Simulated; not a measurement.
**H3O+ (singlet): correlated methods under varied settings at scale of all distances = 1.000**

What do other methods and options give for H3O+ (singlet) at this geometry, and how long do they take?

The runs use an electronic-structure code, Gaussian basis; the settings change from run to run.

17 further runs of the same task are left out: 1 for a known fault of the program, 13 that didn't finish, 3 set aside as unsound or not needed. Runs told in other sessions of the task aren't counted.

## (1) What is computed

The geometry derives from a PBE0/def2-TZVP stationary point (not a proven minimum). All distances are scaled together.

4 atoms, charge 1, spin multiplicity 1.

Atoms are counted from 1 here; the program's logs count them from 0.

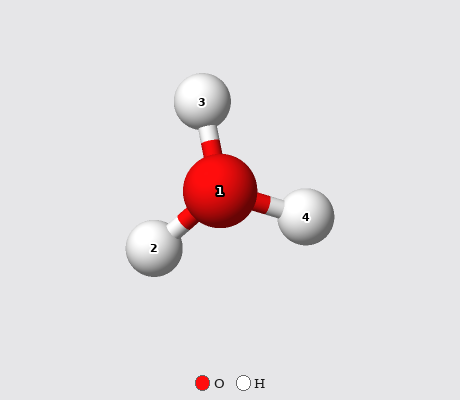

The structure; oxygen red, hydrogen white; atoms are numbered from 1 in the order of the file.

## (2) MP2 on RHF/cc-pVDZ

File in.yaml:

```yaml
crystal:
  periodic: [false, false, false]
  atoms:
    - {symbol: O, position_ang: [0.000157, -0.000104, -0.041923]}
    - {symbol: H, position_ang: [0.941031, 0.014170, 0.225305]}
    - {symbol: H, position_ang: [-0.483545, 0.809421, 0.218000]}
    - {symbol: H, position_ang: [-0.459974, -0.821935, 0.222149]}
basis:
  gaussian: {orbitals: cc-pVDZ}
total_charge: 1
magnetization: {spin_polarized: false}
correlation: {method: mp2, electrons: all}
output: {forces: true}
```

Run with:

```
$ dft run in.yaml --threads 1 --pin off --events-out ev --progress --plain --max-ram 2393MiB
```

Output:

```text
Functional definition: HF
  name "HF"
  cite "Fock, Z. Phys. 61, 126 (1930) doi:10.1007/BF01340294"
  parent pbe
  exchange = exact_x
  correlation = 0
259 factors; integrals over basis functions are off by at most 1.2e-3 eV
mean field evaluation 1: about -2071.4594 eV, gradient 5.6e1 eV
mean field evaluation 2: about -2071.4581 eV, gradient 5.6e1 eV
mean field evaluation 4: about -2076.5322 eV, gradient 1.7e0 eV
mean field evaluation 8: about -2076.5416 eV, gradient 2.0e-4 eV
mean field -2076.54163797 eV, -76.3114976649 hartree, gradient 8.3e-7 eV, S^2 0.000000; 0 other end points of the search recorded, 0 dependent functions left out
reference -2076.54163797 eV, -76.3114976649 hartree; 5, 5 occupied and 24, 24 virtual orbitals, 259 factors
second order -5.59092157 eV of doubles, -0.00000000 eV of singles
the calculation of the forces begins
Total energy: -2082.13255954 eV, -76.5169602431 hartree
Atom 0 at     0.000157    -0.000104    -0.041923 Å, force     0.001905    -0.001289    -0.517795 eV/Å
Atom 1 at     0.941031     0.014170     0.225305 Å, force     0.092429     0.001775     0.172949 eV/Å
Atom 2 at    -0.483545     0.809421     0.218000 Å, force    -0.048332     0.080341     0.172218 eV/Å
Atom 3 at    -0.459974    -0.821935     0.222149 Å, force    -0.046003    -0.080828     0.172628 eV/Å
Dipole moment:    -0.001137     0.000757     0.304103 e Å
```

Run time: 0.12 s. Hardware: 1 thread of Arm Neoverse V1, shared host.

## (3) MRCISD+Q(2,2)/def2-SVP

Changes to in.yaml since step 2:

```diff
@@ -8,6 +8,4 @@
 basis:
-  gaussian: {orbitals: cc-pVDZ}
+  gaussian: {orbitals: def2-SVP}
 total_charge: 1
-magnetization: {spin_polarized: false}
-correlation: {method: mp2, electrons: all}
-output: {forces: true}
+correlation: {method: fic_mrcisd_q, electrons: all, active_space: {window: {electrons: 2, orbitals: 2}, states: [{multiplicity: 1, weights: [1, 1]}, {multiplicity: 3, weights: [1]}], root: 0}}
```

Same command.

Output, cut to the lines that bear on the results:

```text
Functional definition: HF
  name "HF"
  cite "Fock, Z. Phys. 61, 126 (1930) doi:10.1007/BF01340294"
  parent pbe
[...]
511 factors; integrals over basis functions are off by at most 1.5e-7 eV
[...]
mean field -2074.77383404 eV, -76.2465320688 hartree, gradient 7.9e-7 eV, S^2 0.000000; 0 other end points of the search recorded, 0 dependent functions left out
reference -2074.77383404 eV, -76.2465320688 hartree; 5, 5 occupied and 24, 24 virtual orbitals, 511 factors
state -2074.02528847 eV, -76.2190235263 hartree
state -2062.76367221 eV, -75.8051667622 hartree
contracted CI cycle   1: correlation 0.00000000 eV, 0.0000000000 hartree, residual 2.88e1 eV
contracted CI cycle   2: correlation -6.06454649 eV, -0.2228679726 hartree, residual 4.86e0 eV
contracted CI cycle   3: correlation -6.29507517 eV, -0.2313397454 hartree, residual 1.01e0 eV
[...]
state -2062.76367221 eV, -75.8051667622 hartree; corrected -2068.61695577 eV, -76.0202709658 hartree
state -2063.74923900 eV, -75.8413856738 hartree
contracted CI cycle   1: correlation 0.00000000 eV, 0.0000000000 hartree, residual 2.61e1 eV
contracted CI cycle   2: correlation -5.19244814 eV, -0.1908189497 hartree, residual 3.57e0 eV
contracted CI cycle   3: correlation -5.33379938 eV, -0.1960135117 hartree, residual 9.25e-1 eV
contracted CI cycle   4: correlation -5.34417050 eV, -0.1963946434 hartree, residual 2.13e-1 eV
contracted CI cycle   5: correlation -5.34475689 eV, -0.1964161930 hartree, residual 5.58e-2 eV
contracted CI cycle   6: correlation -5.34481374 eV, -0.1964182821 hartree, residual 2.48e-2 eV
contracted CI cycle   7: correlation -5.34482301 eV, -0.1964186227 hartree, residual 7.37e-3 eV
contracted CI cycle   8: correlation -5.34482359 eV, -0.1964186439 hartree, residual 1.44e-3 eV
state -2063.74923900 eV, -75.8413856738 hartree; corrected -2069.38832721 eV, -76.0486183431 hartree
Total energy: -2080.73504648 eV, -76.4656025854 hartree
```

Run time: 0.45 s. Hardware: 1 thread of Arm Neoverse V1, shared host.

From the report: 4 determinants; active occupations (of the averaged states) 1.33, 0.67.

## (4) CISDT/6-31G

File in.yaml:

```yaml
crystal:
  periodic: [false, false, false]
  atoms:
    - {symbol: O, position_ang: [0.000157, -0.000104, -0.041923]}
    - {symbol: H, position_ang: [0.941031, 0.014170, 0.225305]}
    - {symbol: H, position_ang: [-0.483545, 0.809421, 0.218000]}
    - {symbol: H, position_ang: [-0.459974, -0.821935, 0.222149]}
basis:
  gaussian: {orbitals: 6-31G}
total_charge: 1
correlation: {active_space: {ras: {orbitals: [4, 0, 10], electrons: 8, max_holes: 3, max_particles: 3}, fixed_orbitals: true}}
```

The command is unchanged.

Output:

```text
Functional definition: HF
  name "HF"
  cite "Fock, Z. Phys. 61, 126 (1930) doi:10.1007/BF01340294"
  parent pbe
  exchange = exact_x
  correlation = 0
171 factors; integrals over basis functions are off by at most 2.9e-4 eV
mean field evaluation 1: about -2070.4478 eV, gradient 5.4e1 eV
mean field evaluation 2: about -2070.4471 eV, gradient 5.4e1 eV
mean field evaluation 4: about -2075.3648 eV, gradient 1.3e0 eV
mean field evaluation 8: about -2075.3720 eV, gradient 2.2e-3 eV
mean field -2075.37199191 eV, -76.2685139649 hartree, gradient 2.2e-6 eV, S^2 0.000000; 0 other end points of the search recorded, 0 dependent functions left out
reference -2075.37199191 eV, -76.2685139649 hartree; 5, 5 occupied and 10, 10 virtual orbitals, 171 factors
state -2078.98937477 eV, -76.4014503332 hartree
Total energy: -2078.98937477 eV, -76.4014503332 hartree
```

It took 0.33 s on 1 thread of Arm Neoverse V1, shared host.

From the report: 12,447 determinants.

## (5) MP2 on RHF/6-31++G**

Changes to in.yaml since step 4:

```diff
@@ -8,4 +8,5 @@
 basis:
-  gaussian: {orbitals: 6-31G}
+  gaussian: {orbitals: "6-31++G**", fitting: {mean_field: def2-universal-jkfit}}
 total_charge: 1
-correlation: {active_space: {ras: {orbitals: [4, 0, 10], electrons: 8, max_holes: 3, max_particles: 3}, fixed_orbitals: true}}
+magnetization: {spin_polarized: false}
+correlation: {method: mp2, electrons: outside_noble_gas}
```

The command is unchanged.

Output:

```text
Functional definition: HF
  name "HF"
  cite "Fock, Z. Phys. 61, 126 (1930) doi:10.1007/BF01340294"
  parent pbe
  exchange = exact_x
  correlation = 0
131 factors; integrals over basis functions are off by at most 1.3e-1 eV
mean field evaluation 1: about -2070.6419 eV, gradient 6.1e1 eV
mean field evaluation 2: about -2074.6386 eV, gradient 3.5e1 eV
mean field evaluation 4: about -2076.5104 eV, gradient 3.0e-1 eV
mean field evaluation 8: about -2076.5108 eV, gradient 6.0e-7 eV
mean field -2076.51080875 eV, -76.3103647121 hartree, gradient 6.0e-7 eV, S^2 0.000000; 0 other end points of the search recorded, 0 dependent functions left out
1 core orbitals not correlated: weight in the atoms' cores, before any rotation towards them, 1.000 or more for the frozen orbitals, at most 0.000 for the correlated occupied ones
reference -2076.51080875 eV, -76.3103647121 hartree; 4, 4 occupied and 32, 32 virtual orbitals, 131 factors
second order -5.39360116 eV of doubles, -0.00000000 eV of singles
Total energy: -2081.90440991 eV, -76.5085758988 hartree
```

Run time: 0.09 s. Hardware: 1 thread of Arm Neoverse V1, shared host.

## (6) BCCD on RHF/def2-TZVP

Changes to in.yaml since step 5:

```diff
@@ -8,5 +8,7 @@
 basis:
-  gaussian: {orbitals: "6-31++G**", fitting: {mean_field: def2-universal-jkfit}}
+  gaussian: {orbitals: def2-TZVP}
 total_charge: 1
 magnetization: {spin_polarized: false}
-correlation: {method: mp2, electrons: outside_noble_gas}
+correlation: {method: bccd, electrons: all}
+scf: {lower_state_search: off}
+output: {forces: true}
```

Launched as before.

Output, cut to the lines that bear on the results:

```text
Functional definition: HF
  name "HF"
  cite "Fock, Z. Phys. 61, 126 (1930) doi:10.1007/BF01340294"
  parent pbe
[...]
356 factors; integrals over basis functions are off by at most 1.3e-3 eV
[...]
mean field -2077.29218185 eV, -76.3390796438 hartree, gradient 1.6e-6 eV, S^2 0.000000; 0 other end points of the search recorded, 0 dependent functions left out
reference -2077.29218185 eV, -76.3390796438 hartree; 5, 5 occupied and 44, 44 virtual orbitals, 356 factors
second order -7.26239288 eV of doubles, -0.00000000 eV of singles
cycle   1  -7.38886472 eV  change   -1.3e-1 eV  update   3.4e-2
[...]
cycle   8  -7.52146214 eV  change    5.9e-6 eV  update   7.3e-6
[...]
Total energy: -2084.81364399 eV, -76.6154882793 hartree
Atom 0 at     0.000157    -0.000104    -0.041923 Å, force     0.000261    -0.000194    -0.077847 eV/Å
Atom 1 at     0.941031     0.014170     0.225305 Å, force     0.004907     0.000137     0.025973 eV/Å
Atom 2 at    -0.483545     0.809421     0.218000 Å, force    -0.002647     0.004343     0.025926 eV/Å
Atom 3 at    -0.459974    -0.821935     0.222149 Å, force    -0.002522    -0.004286     0.025948 eV/Å
Dipole moment:    -0.001142     0.000760     0.305460 e Å
Checks for a lower state left out: starts, cluster_reference, orbital_swaps, neighbouring_geometries, increment
```

Run time: 1.1 s. Hardware: 1 thread of Arm Neoverse V1, shared host.

From the report: correlation -7.5215 eV; largest double amplitude 0.03.

## (7) CCSDTQ on RHF/6-31G

Changes to in.yaml since step 6:

```diff
@@ -8,6 +8,6 @@
 basis:
-  gaussian: {orbitals: def2-TZVP}
+  gaussian: {orbitals: 6-31G}
 total_charge: 1
 magnetization: {spin_polarized: false}
-correlation: {method: bccd, electrons: all}
+correlation: {method: ccsdtq, electrons: outside_noble_gas}
 scf: {lower_state_search: off}
```

Launched as before.

Output, cut to the lines that bear on the results:

```text
Functional definition: HF
  name "HF"
  cite "Fock, Z. Phys. 61, 126 (1930) doi:10.1007/BF01340294"
  parent pbe
[...]
282 factors; integrals over basis functions are off by at most 2.2e-8 eV
[...]
mean field -2075.37197828 eV, -76.2685134641 hartree, gradient 2.2e-6 eV, S^2 0.000000; 0 other end points of the search recorded, 0 dependent functions left out
1 core orbitals not correlated: weight in the atoms' cores, before any rotation towards them, 1.000 or more for the frozen orbitals, at most 0.000 for the correlated occupied ones
reference -2075.37197828 eV, -76.2685134641 hartree; 4, 4 occupied and 10, 10 virtual orbitals, 282 factors
second order -3.51552917 eV of doubles, -0.00000000 eV of singles
cycle   1  -3.60668790 eV  change   -9.1e-2 eV  update   3.7e-2
[...]
cycle  10  -3.77262069 eV  change    6.1e-7 eV  update   8.5e-7
[...]
Total energy: -2079.14459897 eV, -76.4071547174 hartree
Atom 0 at     0.000157    -0.000104    -0.041923 Å, force    -0.003756     0.002480     0.996582 eV/Å
Atom 1 at     0.941031     0.014170     0.225305 Å, force     0.671056     0.008858    -0.329709 eV/Å
Atom 2 at    -0.483545     0.809421     0.218000 Å, force    -0.342031     0.574390    -0.334912 eV/Å
Atom 3 at    -0.459974    -0.821935     0.222149 Å, force    -0.325269    -0.585728    -0.331961 eV/Å
Dipole moment:    -0.001486     0.000989     0.397266 e Å
Checks for a lower state left out: starts, cluster_reference, orbital_swaps, neighbouring_geometries, increment
```

Wall time 4 s (1 thread of Arm Neoverse V1, shared host).

From the report: correlation -3.7726 eV; T1 0.007; largest double amplitude 0.04.

## (8) All runs side by side

Where basis and cores are those of an earlier FCI/6-31G run (-2079.1449 eV), and the records show the same count of frozen orbitals and kind of state, the miss against it is given; a blank cell means that this couldn't be shown.

| level | correlated | functions | energy (eV) | from FCI (meV) | time |
| --- | --- | --- | --- | --- | --- |
| MP2 on RHF/cc-pVDZ | all | 29 | -2082.1326 |  | 0.12 s |
| MRCISD+Q(2,2)/def2-SVP (lowest root of an average) | all | 29 | -2080.7350 |  | 0.45 s |
| CISDT/6-31G | valence | 15 | -2078.9894 |  | 0.33 s |
| MP2 on RHF/6-31++G** | outside noble gas | 37 | -2081.9044 |  | 0.09 s |
| BCCD on RHF/def2-TZVP | all | 49 | -2084.8136 |  | 1.1 s |
| CCSDTQ on RHF/6-31G | outside noble gas | 15 | -2079.1446 | 0.3 | 4 s |

## (9) What came out

| quantity | value |
| --- | --- |
| runs | 6 |
| quickest | MP2 on RHF/6-31++G**, 0.09 s |
| slowest | CCSDTQ on RHF/6-31G, 4 s |

In words: Total energies in different bases, with other cores or another treatment of relativity can't be set against each other. CCSDTQ on RHF/6-31G took 44 times as long as MP2 on RHF/6-31++G**; the jobs differ in more than the method.
